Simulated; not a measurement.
# Valence spectra of HfNCl monolayer stretched by 4 % from ultraviolet to X-rays

HfNCl monolayer stretched by 4 %, with a = 3.707 Å in the plane. Computed with PBEsol (a plane-wave cutoff of 420 eV and 12 × 12 × 1 k-points). Each shell's density of states is weighted with its atomic cross section and broadened (Gaussian of 0.2 eV, Lorentzian of 0.05 eV growing by 0.08 eV per eV of depth). Atoms further below the surface count less.

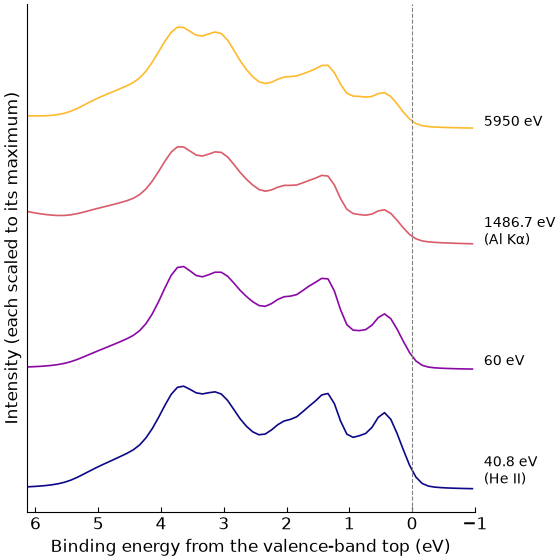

Shares of the plotted intensity:

| photon energy | Cl 3p (%) | Hf 5d (%) | N 2p (%) | Hf 4f (%) |
| --- | --- | --- | --- | --- |
| 40.8 eV (He II) | 29 | 24 | 46 | 0 |
| 60 eV | 58 | 10 | 29 | 1 |
| 1486.7 eV (Al Kα) | 33 | 29 | 2 | 32 |
| 5950 eV | 21 | 58 | 0 | 12 |

The strongest peak in the plot stays near 3.7 eV at every photon energy. Hf 5d gives 24 % of the plotted intensity at 40.8 eV and 58 % at 5950 eV. The share of Hf 5d dips to 10 % at 60 eV. Other strong lines lie outside the plot: Hf 4f at 10.9 eV (with 60, 1486.7 and 5950 eV photons) and Cl 3s at 14.3 eV (with 5950 eV photons). Measured levels of such inner shells lie deeper. Spin–orbit coupling, left out here, splits the Hf 4f line. With the lifetime broadening chosen here, their tails reach into the plot and count in the shares. Deeper filled states (mostly N 2s, near 12.7 eV) aren't shown.

Measured spectra hold satellites and a background too, and their peaks are shifted by self-energy effects. Spin–orbit coupling is left out; it splits the Hf 4f level in two, over 1 eV apart. PBEsol also puts this level too high.

The run (SCF, states at listed k-points and DOS, PBEsol, HfNCl, 6 atoms, k-mesh 12×12×1, cutoff 420 eV) took 26 s on 4 threads of Intel Xeon at 2.50GHz (Skylake/Cascade Lake), shared host.
